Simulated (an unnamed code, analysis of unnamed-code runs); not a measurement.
# Preparing LaNbO4 (C2/c) as a host crystal, part 3 of 4

Aim: the runs on the perfect crystal LaNbO4 (C2/c) that a defect calculation needs first.

unnamed code; plane-wave PAW DFT, LDA; relaxation of the host's cell and atoms (the session's first sound run).

So far. Step 3 (Dielectric tensors of the host): The principal values of the electronic dielectric tensor are 4.81, 4.83 and 5.38. The principal values of the static dielectric tensor are 15.08, 15.92 and 33.38.

### Step 6. Defect free supercell relaxed from its symmetric sites

This cell, the one that will hold the defects, is built from the relaxed host. Its coarser k-points can move the atoms a little, so it is relaxed from the symmetric sites, as the reference for the test of stability.

This step: plane-wave PAW DFT, LDA; relaxation of the defect-free supercell from its symmetric sites (unnamed code).

pristine.symmetric/input.yaml reads:

```yaml
crystal:
  lattice:
    - [3.5788235205, -5.6333765809, 0.0346514704]
    - [3.5788235205, 5.6333765809, 0.0346514704]
    - [-6.5993718676, 0.0, 7.7802318486]
  atoms:
    - { symbol: La, position: [0.6314515945, 0.3685484055, 0.375] }
    - { symbol: La, position: [0.3685484055, 0.6314515945, 0.125] }
    - { symbol: Nb, position: [0.0981265334, 0.9018734666, 0.375] }
    - { symbol: Nb, position: [0.9018734666, 0.0981265334, 0.125] }
    - { symbol: O, position: [0.7984677416, 0.7375102928, 0.1509928496] }
    - { symbol: O, position: [0.2624897072, 0.2015322584, 0.0990071504] }
    - { symbol: O, position: [0.2015322584, 0.2624897072, 0.3490071505] }
    - { symbol: O, position: [0.7375102928, 0.7984677416, 0.4009928495] }
    - { symbol: O, position: [0.0562581468, 0.6451411197, 0.419007079] }
    - { symbol: O, position: [0.3548588803, 0.9437418532, 0.330992921] }
    - { symbol: O, position: [0.9437418532, 0.3548588803, 0.080992921] }
    - { symbol: O, position: [0.6451411197, 0.0562581468, 0.169007079] }
    - { symbol: La, position: [0.6314515945, 0.3685484055, 0.875] }
    - { symbol: La, position: [0.3685484055, 0.6314515945, 0.625] }
    - { symbol: Nb, position: [0.0981265334, 0.9018734666, 0.875] }
    - { symbol: Nb, position: [0.9018734666, 0.0981265334, 0.625] }
    - { symbol: O, position: [0.7984677416, 0.7375102928, 0.6509928496] }
    - { symbol: O, position: [0.2624897072, 0.2015322584, 0.5990071504] }
    - { symbol: O, position: [0.2015322584, 0.2624897072, 0.8490071505] }
    - { symbol: O, position: [0.7375102928, 0.7984677416, 0.9009928496] }
    - { symbol: O, position: [0.0562581468, 0.6451411197, 0.919007079] }
    - { symbol: O, position: [0.3548588803, 0.9437418532, 0.830992921] }
    - { symbol: O, position: [0.9437418532, 0.3548588803, 0.580992921] }
    - { symbol: O, position: [0.6451411197, 0.0562581468, 0.669007079] }
basis:
  ecutwfc: 420
  xc_grid: 2
hamiltonian:
  xc: lda
kpoints:
  mp_grid: { grid: [1, 1, 1] }
scf:
  occupations: { method: fermi_dirac, width: 0.01 }
  max_iter: 80
output:
  forces: true
relax:
  f_tol: 0.01
  max_steps: 60
  escape_saddle: false
checkpoint:
  write: "../pristine.symmetric.run"
  compress: false
  write_wavefunctions: false
  write_every: 100000
```

Command:

```
$ dft run input.yaml --threads 4 --pin off --max-ram 7536MiB --backend cpu --events-out ev --progress --plain --runs-dir out
```

Numbers of over 12 decimals in the logs are rounded to 6 here.

What it wrote:

```text
[...]
Crystal: 24 atoms, lattice volume = 316.289 Å³
Basis set: ecut = 420 eV, 6147 PW (Γ), exchange–correlation on 90×90×144 points (8 copies of the dense FFT grid, shifted against one another)
Bands: 120, of which v1, the nominal top of the filled ones, is band 96 counted from 1 (95 counted from 0)
Symmetry: 8 space group operations
[...]
k-points: 1
[...]
SCF iter   1: F=—  HF=-50995.178370 eV  |F-HF|=—  |Δ(HF+E_count)|=         —  Δρ=1.66e-2  dr2=7.60e-1  ethr=1.77e-3  ⟨swp⟩=7.0  Hψ=505  notcnv=0
[...]
SCF iter   7: F=-50994.995444 eV  HF=-50994.995443 eV  |F-HF|=6.20e-8  |Δ(HF+E_count)|=   1.06e-6  Δρ=1.50e-5  dr2=8.70e-7  ethr=1.30e-9  ⟨swp⟩=3.0  Hψ=437  notcnv=0
SCF 1 converged in 7 iterations: F = -50994.995444 eV  dr2 = 8.70e-7
[...]
relax step   1: F+E_penalty+E_count = -50994.99544352 eV  Δ(F+E_penalty+E_count) = +0.000e0 eV  max|allowed force component| = 5.796e-1 eV/Å  Δτ_max = 0.0000 Å  (7 SCF iters, dr2 threshold 2.50e-6 eV, accepted)
[...]
relax step   2: F+E_penalty+E_count = -50995.20467505 eV  Δ(F+E_penalty+E_count) = -2.092e-1 eV  max|allowed force component| = 6.290e-1 eV/Å  Δτ_max = 0.1798 Å  (6 SCF iters, dr2 threshold 2.10e-5 eV, accepted)
relax step   3: F+E_penalty+E_count = -50995.34864922 eV  Δ(F+E_penalty+E_count) = -1.440e-1 eV  max|allowed force component| = 2.020e-1 eV/Å  Δτ_max = 0.0510 Å  (6 SCF iters, dr2 threshold 2.47e-5 eV, accepted)
relax step   4: F+E_penalty+E_count = -50995.35522761 eV  Δ(F+E_penalty+E_count) = -6.578e-3 eV  max|allowed force component| = 1.540e-1 eV/Å  Δτ_max = 0.0058 Å  (5 SCF iters, dr2 threshold 4.21e-6 eV, accepted)
relax step   5: F+E_penalty+E_count = -50995.35860874 eV  Δ(F+E_penalty+E_count) = -3.381e-3 eV  max|allowed force component| = 3.207e-2 eV/Å  Δτ_max = 0.0067 Å  (5 SCF iters, dr2 threshold 2.45e-6 eV, accepted)
relax step   6: F+E_penalty+E_count = -50995.35892151 eV  Δ(F+E_penalty+E_count) = -3.128e-4 eV  max|allowed force component| = 1.048e-2 eV/Å  Δτ_max = 0.0018 Å  (6 SCF iters, accepted)
SCF iter   1: F=—  HF=-50995.358830 eV  |F-HF|=—  |Δ(HF+E_count)|=         —  Δρ=3.88e-4  dr2=2.24e-4  ethr=5.99e-6  ⟨swp⟩=3.0  Hψ=205  notcnv=0  defer=16
[...]
SCF iter   6: F=-50995.359034 eV  HF=-50995.359034 eV  |F-HF|=6.54e-8  |Δ(HF+E_count)|=   6.32e-9  Δρ=4.82e-6  dr2=7.83e-8  ethr=5.21e-11  ⟨swp⟩=4.0  Hψ=411  notcnv=0
SCF 7 converged in 6 iterations: F = -50995.359034 eV  dr2 = 7.83e-8
relax step   7: F+E_penalty+E_count = -50995.35903378 eV  Δ(F+E_penalty+E_count) = -1.123e-4 eV  max|allowed force component| = 6.873e-3 eV/Å  Δτ_max = 0.0035 Å  (6 SCF iters, accepted)
SCF converged after 6 iterations
Free energy (F): -50995.359034 eV
[...]
Internal energy: -50995.359034 eV  (E = F + TS)
E sigma→0 (E₀):  -50995.359034 eV
Fermi energy:    11.176127 eV
[...]
--- Forces (eV/Å), atoms counted from 1 ---
  atom   1  La     0.00000000     0.00503123     0.00000000
  atom   2  La     0.00000000    -0.00503123    -0.00000000
  atom   3  Nb     0.00000000     0.00010655    -0.00000000
  atom   4  Nb     0.00000000    -0.00010655     0.00000000
  atom   5  O     -0.00004738    -0.00434664    -0.00687270
  atom   6  O      0.00004738    -0.00434664     0.00687270
  atom   7  O      0.00004738     0.00434664     0.00687270
  atom   8  O     -0.00004738     0.00434664    -0.00687270
  atom   9  O     -0.00241626    -0.00329113    -0.00072830
  atom  10  O      0.00241626    -0.00329113     0.00072830
  atom  11  O      0.00241626     0.00329113     0.00072830
  atom  12  O     -0.00241626     0.00329113    -0.00072830
  atom  13  La     0.00000000     0.00503123    -0.00000000
  atom  14  La    -0.00000000    -0.00503123    -0.00000000
  atom  15  Nb     0.00000000     0.00010655    -0.00000000
  atom  16  Nb     0.00000000    -0.00010655     0.00000000
  atom  17  O     -0.00004738    -0.00434664    -0.00687270
  atom  18  O      0.00004738    -0.00434664     0.00687270
  atom  19  O      0.00004738     0.00434664     0.00687270
  atom  20  O     -0.00004738     0.00434664    -0.00687270
  atom  21  O     -0.00241626    -0.00329113    -0.00072830
  atom  22  O      0.00241626    -0.00329113     0.00072830
  atom  23  O      0.00241626     0.00329113     0.00072830
  atom  24  O     -0.00241626     0.00329113    -0.00072830
  max |Σ_I F_I| component: 3.90e-18 eV/Å
--- Relaxed structure (7 steps of the walk, 7 accepted, 0 SCFs on fresh bases) ---
  F+E_penalty+E_count = -50995.35903378 eV   max|allowed force component| = 6.873e-3 eV/Å
  atoms:
    - { symbol: La, position: [0.630103, 0.369897, 0.375] }
    - { symbol: La, position: [0.369897, 0.630103, 0.125] }
    - { symbol: Nb, position: [0.097930, 0.902070, 0.375] }
    - { symbol: Nb, position: [0.902070, 0.097930, 0.125] }
    - { symbol: O, position: [0.796587, 0.729931, 0.150171] }
    - { symbol: O, position: [0.270069, 0.203413, 0.099829] }
    - { symbol: O, position: [0.203413, 0.270069, 0.349829] }
    - { symbol: O, position: [0.729931, 0.796587, 0.400171] }
    - { symbol: O, position: [0.070668, 0.666539, 0.435696] }
    - { symbol: O, position: [0.333461, 0.929332, 0.314304] }
    - { symbol: O, position: [0.929332, 0.333461, 0.064304] }
    - { symbol: O, position: [0.666539, 0.070668, 0.185696] }
    - { symbol: La, position: [0.630103, 0.369897, 0.875000] }
    - { symbol: La, position: [0.369897, 0.630103, 0.625000] }
    - { symbol: Nb, position: [0.097930, 0.902070, 0.875000] }
    - { symbol: Nb, position: [0.902070, 0.097930, 0.625000] }
    - { symbol: O, position: [0.796587, 0.729931, 0.650171] }
    - { symbol: O, position: [0.270069, 0.203413, 0.599829] }
    - { symbol: O, position: [0.203413, 0.270069, 0.849829] }
    - { symbol: O, position: [0.729931, 0.796587, 0.900171] }
    - { symbol: O, position: [0.070668, 0.666539, 0.935696] }
    - { symbol: O, position: [0.333461, 0.929332, 0.814304] }
    - { symbol: O, position: [0.929332, 0.333461, 0.564304] }
    - { symbol: O, position: [0.666539, 0.070668, 0.685696] }
```

Elapsed: 4.7 s, on 4 threads of Intel Xeon Platinum 8375C at 2.90GHz (Ice Lake), shared host; peak memory 0.72 GiB.

The steps of the relaxation:

```tsv
step	energy less that of the first step (eV)	largest force component (eV/Å)
1	0.0000	0.5796
2	-0.2092	0.6290
3	-0.3532	0.2020
4	-0.3598	0.1540
5	-0.3632	0.0321
6	-0.3635	0.0105
7	-0.3636	0.0069
```

The run keeps the 8 symmetry operations that it works with, so distortions that break them were not tested.

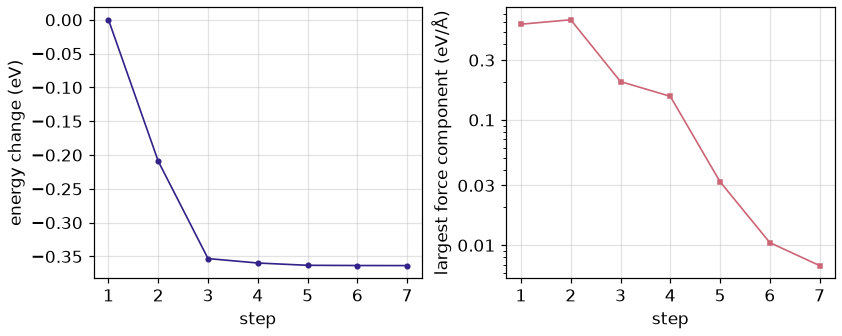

Energy and largest force along the relaxation.

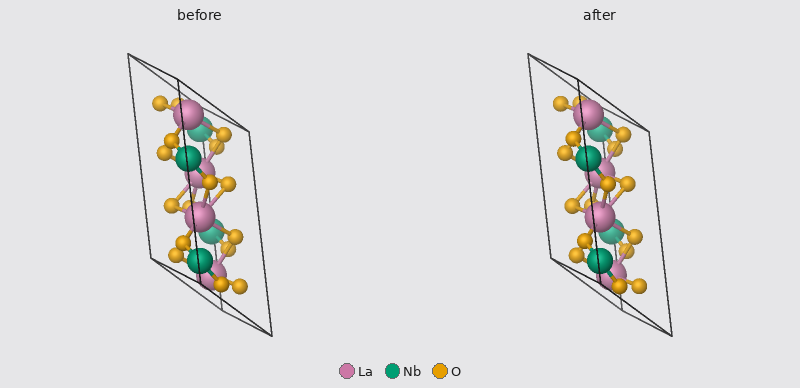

Before and after, at one scale.

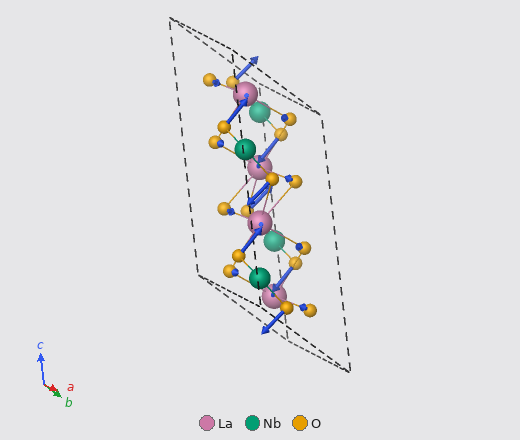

Displacements in the relaxation, exaggerated; the longest in the cell stands for 0.14 Å.

The atoms that moved most (Å):

```tsv
atom	dx	dy	dz	length
O12	0.018	-0.039	0.131	0.138
O11	-0.018	-0.039	-0.131	0.138
O10	-0.018	0.039	-0.131	0.138
O21	0.018	0.039	0.131	0.138
O9	0.018	0.039	0.131	0.138
O23	-0.018	-0.039	-0.131	0.138
O24	0.018	-0.039	0.131	0.138
O22	-0.018	0.039	-0.131	0.138
```

The relaxed structure:

```xyz
24
Lattice="3.5788 -5.6334 0.0347 3.5788 5.6334 0.0347 -6.5994 0.0000 7.7802" Properties=species:S:1:pos:R:3 pbc="T T T"
La    1.1041   -1.4658    2.9522
La    2.7539    1.4658    1.0072
Nb    1.1041    4.5300    2.9522
Nb    2.7539   -4.5300    1.0072
O     4.4721   -0.3755    1.2213
O     1.0357   -0.3755    0.7931
O    -0.6141    0.3755    2.7382
O     2.8223    0.3755    3.1663
O    -0.2370    3.3568    3.4154
O     2.4451    3.3568    2.4891
O     4.0949   -3.3568    0.5441
O     1.4129   -3.3568    1.4703
La   -2.1956   -1.4658    6.8424
La   -0.5458    1.4658    4.8973
Nb   -2.1956    4.5300    6.8424
Nb   -0.5458   -4.5300    4.8973
O     1.1724   -0.3755    5.1114
O    -2.2640   -0.3755    4.6832
O    -3.9138    0.3755    6.6283
O    -0.4774    0.3755    7.0564
O    -3.5367    3.3568    7.3055
O    -0.8546    3.3568    6.3792
O     0.7953   -3.3568    4.4342
O    -1.8868   -3.3568    5.3604
```

The relaxation ends 15 meV an atom lower, with a largest force component of 0.0069 eV/Å.

[end of part 3 of 4]

[Logs are printed without paths, hosts, clocks, repeated set-up lines and the standing remarks that a program may print on its own settings, such as how far it seeks lower states.]

[Hosts, paths, dates, database ids (printed as entryN), source tags and the programs' standing remarks are cut or masked in the printed files.]

[Runs of the host that timed out are not shown.]

[For some hosts the program warned that the k-mesh of the response run may be too coarse for force constants and the static dielectric constant; such warnings are not always shown.]
